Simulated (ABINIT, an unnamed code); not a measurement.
## Ba: heat capacity C_V against temperature, fitted and tested on a withheld row

This is not the structure that Ba takes at ambient pressure and room temperature (bcc); it is a model or a phase of other conditions.

System: Ba, 1 Ba in the cell, space group Fm-3m. Cell as run: a = 4.244, b = 4.244, c = 4.244 Å, angles 60.0, 60.0, 60.0°, 1 atoms.

Method: DFT LDA, scalar-relativistic, plane waves, PseudoDojo norm-conserving pseudopotentials (ABINIT 10.8.3). Settings shared by all rows: cutoff 21.5 Ha, 8×8×8 k-mesh, nonlocal form spherical harmonics, methfessel-paxton occupations, smearing width 0.01 Ha, 2×2×2 q-mesh, DOS mesh 13×13×13. Electron-phonon sums were run after this but are left out, since no second program bore their λ out within 30 %; a λ that a log prints is not taken as a result. ABINIT PseudoDojo and the unnamed code, library NC differ by 0.8 cm⁻¹ in the root mean square and by 1.2 cm⁻¹ at most, 1.4 % of the highest mode compared (acoustic modes at Γ left out; ABINIT's values are those before the sum rule); the two use different potentials, and the cell was not relaxed for the second set. These are harmonic frequencies at zero temperature: anharmonic shifts and linewidths and thermal expansion are left out. Spin-orbit coupling is left out, which can matter for the heavy elements here. The cutoff lies under the value recommended for these files.

Harmonic thermodynamic functions per atom, summed over the density of states scaled to three modes an atom; melting is ignored.

The table, with one value held back:

```csv
temperature (K),heat capacity C_V (J/mol-atom/K)
0,0.00
50,19.71
100,23.46
200,?
300,24.77
400,24.85
500,24.88
600,24.90
700,24.91
800,24.92
900,24.92
1000,24.93
```

Fit the rows given and predict the heat capacity C_V at temperature = 200 K.

**Law.** At high temperature the harmonic heat capacity approaches 3R as C_V = 3R (1 − Θ²/20T² + b/T⁴), a parabola in 1/T², with Θ the second-moment Debye temperature. Only rows above 0.85 × 3R are used. In symbols, C_V = c0 + c1 w + c2 w², w = 10⁴/T², with heat capacity C_V in J/mol-atom/K.

**Fit.** Least squares on 9 rows gives c0 = 24.9429, c1 = -1.5497 and c2 = 0.066784.

```csv
temperature (K),w,computed,fit,computed − fit
100,1,23.46,23.460,0.000
300,0.11111,24.77,24.772,-0.002
400,0.0625,24.85,24.846,0.004
500,0.04,24.88,24.881,-0.001
600,0.027778,24.90,24.900,0.000
700,0.020408,24.91,24.911,-0.001
800,0.015625,24.92,24.919,0.001
900,0.012346,24.92,24.924,-0.004
1000,0.01,24.93,24.927,0.003
```

The intercept, 24.94, stands against 3R = 24.94 J/(mol K). From the linear term, Θ = √(−20 × 10⁴ c1 / c0) = 111 K.

**Prediction.** At temperature = 200 K, w = 0.25, so the law predicts 24.560 J/mol-atom/K. The computed value is 24.56 J/mol-atom/K, within one unit of its last digit of the prediction. The row lies between fitted rows, so this is an interpolation. The miss is of the size of the rounding of the printed values.

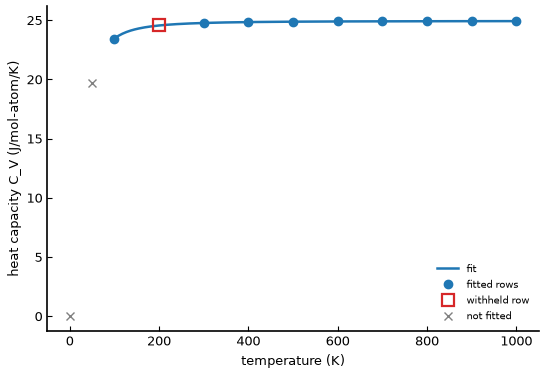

The rows, the fitted law and the withheld row.

Wall times in the study that this comes from, which may hold more runs than are used here (ABINIT, LDA, Ba, 1 atom, k-mesh 8×8×8, cutoff 21.5 Ha), on shared hosts:

| run | q-mesh | hardware | wall time |
| --- | --- | --- | --- |
| single point | – | 2 MPI ranks of Arm Neoverse N1 | 17 s |
| phonons by linear response | 2×2×2 | 2 MPI ranks of Arm Neoverse N1 | 8.6 min |
| phonon density of states | 2×2×2 | 1 thread of Arm Neoverse N1 | 0.59 s |

Each time is that of one step. Some steps read the files of earlier runs, which need not all be listed here.

[Host names and launcher messages were left out of these logs when they were recorded.]

[Logs are printed without paths, hosts, clocks, repeated set-up lines and the standing remarks that a program may print on its own settings, such as how far it seeks lower states.]

[Hosts, paths, dates, database ids (printed as entryN), source tags and the programs' standing remarks are cut or masked in the printed files.]
